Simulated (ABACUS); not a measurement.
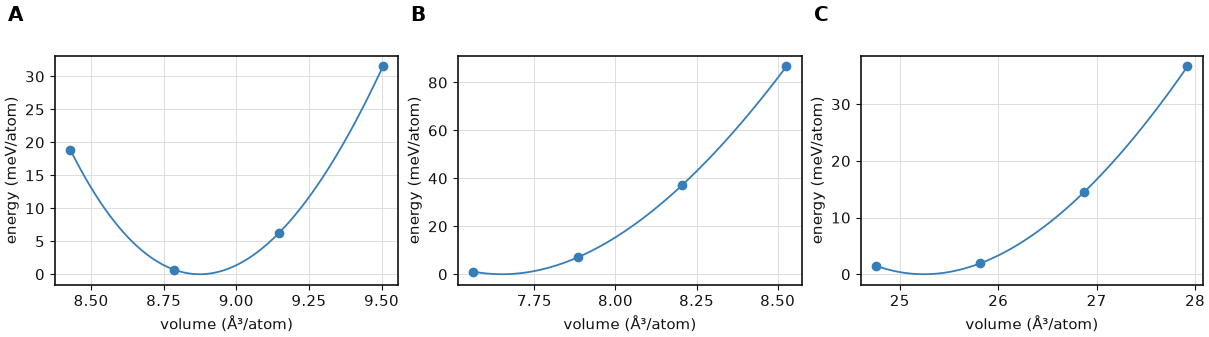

Each panel shows the energy against volume for one of these solids: BN, P6_3/mmc (No. 194); Mg₃Sb₂, P-3m1 (No. 164); SiO₂, P4_2/mnm (No. 136).

How it was computed, with ABACUS 3.10.1: DFT in plane waves or numerical atomic orbitals with pseudopotentials, no spin polarisation; energies at scaled volumes of the given cell, shape and fractions fixed, counted from the fit's minimum, third-order Birch-Murnaghan fit. Level: LDA.

**Which panel belongs to which solid?**

A is BN (energy from 0.67 meV/atom to 31.52 meV/atom, V0 8.874 Å³/atom, B0 250 GPa); B is SiO₂ (energy from 1.08 meV/atom to 86.73 meV/atom, V0 7.65 Å³/atom, B0 333 GPa); C is Mg₃Sb₂ (energy from 1.48 meV/atom to 36.68 meV/atom, V0 25.25 Å³/atom, B0 49.4 GPa).

For BN, limits of the calculation: shape and atomic fractions are frozen while scaling, which makes layered, chain and framework solids too stiff.

For Mg₃Sb₂, limits of the calculation: shape and atomic fractions are frozen while scaling, which makes layered, chain and framework solids too stiff.

For SiO₂, limits of the calculation: shape and atomic fractions are frozen while scaling, which makes layered, chain and framework solids too stiff.

Cost: 14 of the runs behind this (LDA equation of state; inputs of 4 to 6 atoms) took 6.3 to 35 s of wall time each (median 10 s), on 4 MPI ranks of Intel Xeon 6975P-C (Granite Rapids) or Intel Xeon Platinum 8375C (Ice Lake). Launch command of the longest: `OMP_NUM_THREADS=1 mpirun -np 4 abacus > log`. The hosts were shared, so the times are rough.
